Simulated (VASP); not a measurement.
## LuFe2Si2: the relaxed cell at several levels

Aim: relax LuFe2Si2 with several functionals and dispersion schemes, and compare the cells. The levels: LDA, PBEsol, r2SCAN, r2SCAN + rVV10, AM05, r2SCAN + D4, PBEsol + D3(BJ) and optB88-vdW. The start is a computed cell from the Materials Project.

Calculated with VASP 6.6.1; LDA, spin-polarised from a ferromagnetic start, 4f electrons in the core; plane waves and PAW (Lu_3, Fe, Si), in the first sound run; inputs show where later runs differ.

## 1. The starting structure

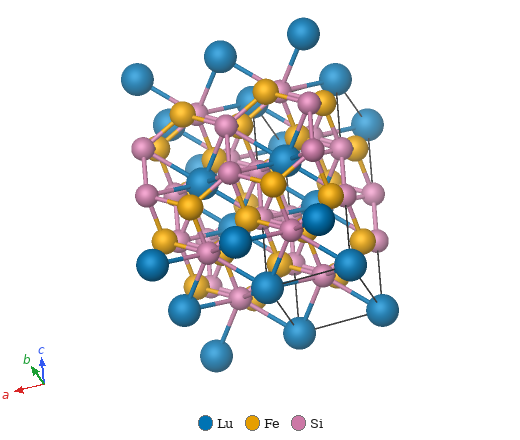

The starting structure, seen from a free direction (lutetium blue, iron orange, silicon pink). 2×2×1 cells are drawn. This picture shows the conventional cell, with its axes. Some periodic images of atoms are drawn too.

Coordinates:

```xyz
5
Lattice="-3.8410 0.0000 0.0000 0.0000 3.8410 0.0000 1.9205 -1.9205 -4.8637" Properties=species:S:1:pos:R:3 pbc="T T T"
Lu    0.0000    0.0000    0.0000
Fe   -1.9205    0.0000   -2.4319
Fe    0.0000    1.9205   -2.4319
Si   -1.9205    1.9205   -1.2272
Si    0.0000    0.0000   -3.6365
```

## 2. Magnetic order: ferromagnetic

The properties of a magnet depend on its order, so a few collinear patterns are compared first on the cell as listed, beginning with all moments parallel. LDA, the lowest rung, knows the local density alone.

Contents of INCAR:

```
SYSTEM = LuFe2Si2
PREC = Accurate
ENCUT = 400
EDIFF = 1E-06
NELM = 100
ISMEAR = -1
SIGMA = 0.05
LREAL = .FALSE.
ALGO = Normal
GGA = CA
NBANDS = 29
ISPIN = 2
MAGMOM = 0 3 3 0 0
LASPH = .TRUE.
LMAXMIX = 4
LORBIT = 11
LWAVE = .FALSE.
LCHARG = .FALSE.
KPAR = 8
ISIF = 2
```

Contents of POSCAR:

```
LuFe2Si2
1.0
   -3.8410256262      0.0000000000      0.0000000000
    0.0000000000      3.8410256262      0.0000000000
    1.9205128131     -1.9205128131     -4.8637477029
Lu Fe Si
1 2 2
Direct
    0.0000000000      0.0000000000      0.0000000000
    0.7500000000      0.2500000000      0.5000000000
    0.2500000000      0.7500000000      0.5000000000
    0.6261590300      0.6261590300      0.2523180600
    0.3738409700      0.3738409700      0.7476819400
```

Contents of KPOINTS:

```
Automatic mesh
0
Gamma
6 6 6
0 0 0
```

Potentials, in the order of the species: Lu_3, Fe and Si (PBE family, release 64).

On the command line:

```sh
$ mpirun -np 8 vasp_std
```

Log:

```text
[banner, memory and clock lines left out]
running    8 mpi-ranks, on    1 nodes
 distrk:  each k-point on    1 cores,    8 groups
 distr:  one band on    1 cores,    1 groups

 POSCAR found type information on POSCAR LuFeSi
 POSCAR found :  3 types and       5 ions
|                                                                             |
|           W    W    AA    RRRRR   N    N  II  N    N   GGGG   !!!           |
|           W    W   A  A   R    R  NN   N  II  NN   N  G    G  !!!           |
|           W    W  A    A  R    R  N N  N  II  N N  N  G       !!!           |
|           W WW W  AAAAAA  RRRRR   N  N N  II  N  N N  G  GGG   !            |
|           WW  WW  A    A  R   R   N   NN  II  N   NN  G    G                |
|           W    W  A    A  R    R  N    N  II  N    N   GGGG   !!!           |
|                                                                             |
|     For optimal performance we recommend to set                             |
|       NCORE = 2 up to number-of-cores-per-socket                            |
|     NCORE specifies how many cores store one orbital (NPAR=cpu/NCORE).      |
|     This setting can greatly improve the performance of VASP for DFT.       |
|     The default, NCORE=1 might be grossly inefficient on modern             |
|     multi-core architectures or massively parallel machines. Do your        |
|     Unfortunately you need to use the default for GW and RPA                |
|     calculations (for HF NCORE is supported but not extensively tested      |
|     yet).                                                                   |
|                                                                             |

|                                                                             |
|               ----> ADVICE to this user running VASP <----                  |
|                                                                             |
|     You enforced a specific xc type in the INCAR file but a different       |
|     [... a line on the potential file left out ...]
|     I HOPE YOU KNOW WHAT YOU ARE DOING!                                     |
|                                                                             |

 LDA part: xc-table for (Slater(with rela. corr.)+CA(PZ))
 , standard interpolation
 POSCAR, INCAR and KPOINTS ok, starting setup
 FFT: planning ... GRIDC
 FFT: planning ... GRID_SOFT
 FFT: planning ... GRID
 WAVECAR not read
 entering main loop
       N       E                     dE             d eps       ncg     rms          rms(c)
DAV:   1     0.153353453158E+03    0.15335E+03   -0.11554E+04  5230   0.105E+03
DAV:   2    -0.343576220009E+02   -0.18771E+03   -0.17385E+03  5445   0.398E+02
DAV:   3    -0.433559407422E+02   -0.89983E+01   -0.86940E+01  5531   0.809E+01
DAV:   4    -0.436003630908E+02   -0.24442E+00   -0.24295E+00  5543   0.975E+00
DAV:   5    -0.436066692480E+02   -0.63062E-02   -0.62794E-02  4848   0.158E+00    0.367E+01
DAV:   6    -0.585447744104E+02   -0.14938E+02   -0.84323E+01  5550   0.122E+02    0.435E+01
DAV:   7    -0.393707549973E+02    0.19174E+02   -0.47902E+01  5646   0.101E+02    0.137E+01
DAV:   8    -0.395496112757E+02   -0.17886E+00   -0.38137E+00  5664   0.996E+00    0.101E+01
DAV:   9    -0.393869452159E+02    0.16267E+00   -0.44073E-01  6000   0.803E+00    0.399E+00
DAV:  10    -0.393847220113E+02    0.22232E-02   -0.66500E-02  5495   0.154E+00    0.172E+00
DAV:  11    -0.393800539041E+02    0.46681E-02   -0.78442E-03  6074   0.102E+00    0.501E-01
DAV:  12    -0.393800455207E+02    0.83833E-05   -0.23676E-03  5607   0.633E-01    0.320E-01
DAV:  13    -0.393799847934E+02    0.60727E-04   -0.19607E-04  5961   0.143E-01    0.196E-01
DAV:  14    -0.393799953452E+02   -0.10552E-04   -0.85674E-05  6170   0.105E-01    0.818E-02
DAV:  15    -0.393800072395E+02   -0.11894E-04   -0.14931E-05  6136   0.362E-02    0.584E-02
DAV:  16    -0.393800210461E+02   -0.13807E-04   -0.15786E-05  6071   0.524E-02    0.296E-02
DAV:  17    -0.393800281215E+02   -0.70753E-05   -0.14235E-05  6428   0.445E-02    0.135E-02
DAV:  18    -0.393800286896E+02   -0.56815E-06   -0.13476E-06  2560   0.130E-02
   1 F= -.39380029E+02 E0= -.39359817E+02  d E =-.404237E-01  mag=     0.8486
```

It took 9.8 s on 8 MPI ranks of Intel Xeon 6975P-C (Granite Rapids), shared host; peak memory 1.7 GiB.

The logs omit lines about the potential files and the build; timing stands in the text.

OUTCAR, selected parts (step 2):

```text
ion  position               nearest neighbor table
   1  0.000  0.000  0.000-   4 2.98   5 2.98   4 2.98   5 2.98   5 2.98   4 2.98   5 2.98   4 2.98
                             2 3.10   2 3.10   3 3.10   2 3.10   2 3.10   3 3.10   3 3.10   3 3.10
   2  0.750  0.250  0.500-   4 2.27   5 2.27   5 2.27   4 2.27   3 2.72   3 2.72   3 2.72   3 2.72
                             1 3.10   1 3.10   1 3.10   1 3.10
   3  0.250  0.750  0.500-   4 2.27   5 2.27   5 2.27   4 2.27   2 2.72   2 2.72   2 2.72   2 2.72
                             1 3.10   1 3.10   1 3.10   1 3.10
   4  0.626  0.626  0.252-   2 2.27   3 2.27   3 2.27   2 2.27   5 2.45   1 2.98   1 2.98   1 2.98
                             1 2.98
   5  0.374  0.374  0.748-   2 2.27   3 2.27   3 2.27   2 2.27   4 2.45   1 2.98   1 2.98   1 2.98
                             1 2.98

  LATTYP: Found a body centered tetragonal cell.
 ALAT       =     3.8410256262
 C/A-ratio  =     2.5325255160

 Subroutine GETGRP returns: Found 16 space group operations
 (whereof 16 operations were pure point group operations)

The static configuration has the point symmetry D_4h.

 Found     30 irreducible k-points:

   k-points           NKPTS =     30   k-points in BZ     NKDIM =     30   number of bands    NBANDS=     29

   dimension x,y,z NGX =    28 NGY =   28 NGZ =   36
   dimension x,y,z NGXF=    56 NGYF=   56 NGZF=   72

   ENCUT  =  400.0 eV  29.40 Ry    5.42 a.u.   6.26  6.26  9.08*2*pi/ulx,y,z

   NELECT =      33.0000    total number of electrons

 k-points in reciprocal lattice and weights: Automatic mesh
   0.00000000  0.00000000  0.00000000       0.005
   0.16666667  0.00000000 -0.00000000       0.037
   0.33333333  0.00000000  0.00000000       0.037
   0.50000000  0.00000000  0.00000000       0.019
   0.16666667  0.16666667 -0.00000000       0.037
   0.33333333  0.16666667  0.00000000       0.074
   0.50000000  0.16666667  0.00000000       0.074
  -0.33333333  0.16666667 -0.00000000       0.074
  -0.16666667  0.16666667  0.00000000       0.019
[...]
0.16666667  0.16666667  0.33333333       0.019
   0.00000000  0.00000000  0.50000000       0.005

 average (electrostatic) potential at core
       1 -27.9829       2 -41.7695       3 -41.7695       4 -81.5153       5 -81.5153

 E-fermi :   6.3879

 spin component 1
 k-point     1 :       0.0000    0.0000    0.0000
  band No.  band energies     occupation
    ...
     13       5.6415      1.00000
     14       5.6541      1.00000
     15       5.9755      0.99974
     16       6.1825      0.98381
     17       6.1825      0.98381
     18       6.4334      0.28674
     19       7.1390      0.00000
     20       9.1306      0.00000
     21       9.1306      0.00000
     22       9.9533      0.00000
    ...

 k-point     2 :       0.1667    0.0000   -0.0000
  band No.  band energies     occupation
    ...
     13       5.5089      1.00000
     14       5.7320      1.00000
     15       5.9646      0.99979
     16       6.0004      0.99957
     17       6.1778      0.98525
     18       6.4286      0.30705
     19       7.4209      0.00000
     20       8.1831      0.00000
     21       8.8733      0.00000
     22      11.3378      0.00000
    ...

 k-point     3 :       0.3333    0.0000    0.0000
  band No.  band energies     occupation
    ...
     13       5.3481      1.00000
     14       5.5187      1.00000
     15       5.6612      1.00000
     16       5.7237      1.00000
     17       5.9098      0.99993
     18       7.1195      0.00000
     19       7.1477      0.00000
     20       8.6463      0.00000
     21       9.5368      0.00000
     22      10.4120      0.00000
    ...

 k-point     4 :       0.5000    0.0000    0.0000
  band No.  band energies     occupation
    ...
     13       5.0993      1.00000
     14       5.2952      1.00000
     15       5.3027      1.00000
     16       5.5958      1.00000
     17       5.8013      0.99999
     18       6.9165      0.00003
     19       8.5099      0.00000
     20       8.6266      0.00000
     21       9.8326      0.00000
     22      10.2866      0.00000
    ...

 k-point     5 :       0.1667    0.1667   -0.0000
  band No.  band energies     occupation
    ...
     13       5.3696      1.00000
     14       5.4223      1.00000
     15       5.9360      0.99988
     16       6.0517      0.99880
     17       6.3772      0.55323
     18       6.6224      0.00910
     19       7.4761      0.00000
     20       7.7069      0.00000
     21      10.0833      0.00000
     22      10.6806      0.00000
    ...

 k-point     6 :       0.3333    0.1667    0.0000
  band No.  band energies     occupation
    ...
     13       5.0310      1.00000
     14       5.2818      1.00000
     15       5.7231      1.00000
     16       5.8238      0.99999
     17       6.1896      0.98139
     18       6.8566      0.00008
     19       7.7474      0.00000
     20       8.1619      0.00000
     21      10.1589      0.00000
     22      10.3309      0.00000
    ...

  Total       -3.0838204     -3.0838204     -4.5276769      0.0000000     -0.0000000     -0.0000000
  in kB      -68.8547990    -68.8547990   -101.0928790      0.0000000     -0.0000000     -0.0000000
  external PRESSURE =     -79.6008257 kB  Pullay stress =       0.0000000 kB

  energy-cutoff  :      400.00
  volume of cell :       71.76
      direct lattice vectors                 reciprocal lattice vectors
    -3.841025626  0.000000000  0.000000000    -0.260347131  0.000000000 -0.102801385
     0.000000000  3.841025626  0.000000000     0.000000000  0.260347131 -0.102801385
     1.920512813 -1.920512813 -4.863747703     0.000000000  0.000000000 -0.205602770

 POSITION                                       TOTAL-FORCE (eV/Angst)
 -----------------------------------------------------------------------------------
      0.00000      0.00000      0.00000         0.000000     -0.000000      0.000000
     -1.92051      0.00000     -2.43187         0.000000     -0.000000      0.000000
      0.00000      1.92051     -2.43187        -0.000000      0.000000      0.000000
     -1.92051      1.92051     -1.22721        -0.000000      0.000000     -0.578902
     -0.00000      0.00000     -3.63654         0.000000     -0.000000      0.578902
 -----------------------------------------------------------------------------------
    total drift:                               -0.000000      0.000000     -0.000000

  FREE ENERGIE OF THE ION-ELECTRON SYSTEM (eV)
  ---------------------------------------------------
  free  energy   TOTEN  =       -39.3800286896 eV

  energy  without entropy=      -39.3396049873  energy(sigma->0) =      -39.35981684

 total charge
# of ion       s       p       d       tot
------------------------------------------
    1        0.366   6.614   1.092   8.073
    2        0.461   0.581   6.510   7.553
    3        0.461   0.581   6.510   7.553
    4        0.761   0.966   0.000   1.727
    5        0.761   0.966   0.000   1.727
--------------------------------------------------
tot          2.811   9.709  14.113  26.632

 magnetization (x)
# of ion       s       p       d       tot
------------------------------------------
    1       -0.002   0.002  -0.003  -0.003
    2        0.002   0.005   0.425   0.432
    3        0.002   0.005   0.425   0.432
    4       -0.002  -0.013   0.000  -0.015
    5       -0.002  -0.013   0.000  -0.015
--------------------------------------------------
tot         -0.003  -0.013   0.848   0.831

[... 6 further parts left out ...]
```

The data set Lu_3 holds the 4f electrons frozen in the core, so no f bands or f moments appear. The k-mesh is coarse for a metal. The PAW data sets were made with PBE, a small mismatch for LDA. At this level the cell is under a tension of 8.0 GPa, so at these settings it is away from equilibrium.

This step gave:

- SCF cycles: 18
- electrons: 33
- bands: 29
- irreducible k-points: 30
- symmetry operations: 16
- free energy (TOTEN): -39.38 eV
- energy at zero smearing: -39.36 eV
- Fermi energy: 6.388 eV
- pressure: -7.960 GPa
- moment of the cell, from the last line of the log: 0.8486 μB
- metallic: yes

Spin moment in the PAW sphere by atom:

```csv
atom,spin moment in the PAW sphere (μB)
Lu1,-0.003
Fe2,0.432
Fe3,0.432
Si4,-0.015
Si5,-0.015
```

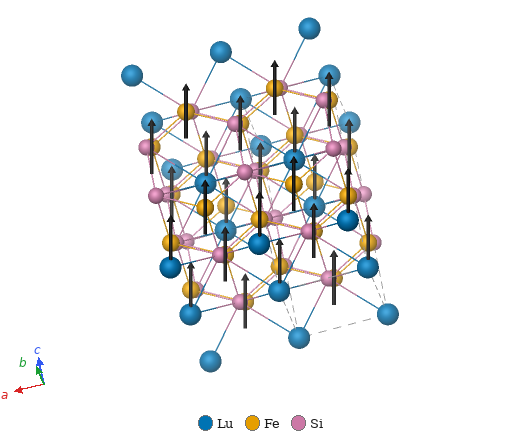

Spin moment in the PAW sphere as arrows, the longest 0.432 μB. Up and down stand for the sign. Arrows give size and sign along the axis of quantisation, drawn up and down the page. 2×2×1 conventional cells are drawn. Some periodic images of atoms are drawn too.

Force by atom:

```csv
atom,x (eV/Å),y (eV/Å),z (eV/Å),size
Lu1,0.000,0.000,0.000,0.000
Fe2,0.000,0.000,0.000,0.000
Fe3,0.000,0.000,0.000,0.000
Si4,0.000,0.000,-0.579,0.579
Si5,0.000,0.000,0.579,0.579
```

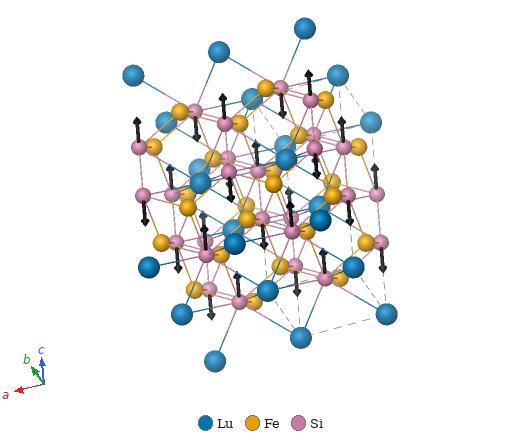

Force as arrows, the longest 0.579 eV/Å. 2×2×1 conventional cells are drawn. Some periodic images of atoms are drawn too.

The run ends ferromagnetic with a largest moment of 0.43 μB, and the mesh shows no gap.

(Continued in part 2 of 7.)

[Lines on the potential files, build, host, timing and source positions are cut from VASP's logs without a mark.]

[Logs are printed without paths, hosts, clocks, repeated set-up lines and the standing remarks that a program may print on its own settings, such as how far it seeks lower states.]

[Hosts, paths, dates, database ids (printed as entryN), source tags and the programs' standing remarks are cut or masked in the printed files.]

[A measured line is paired with the nearest computed mode of its activity, which favours agreement.]

[In band tables of VASP the shares of atoms and orbitals are scaled to a sum of 1 inside the atoms' spheres.]
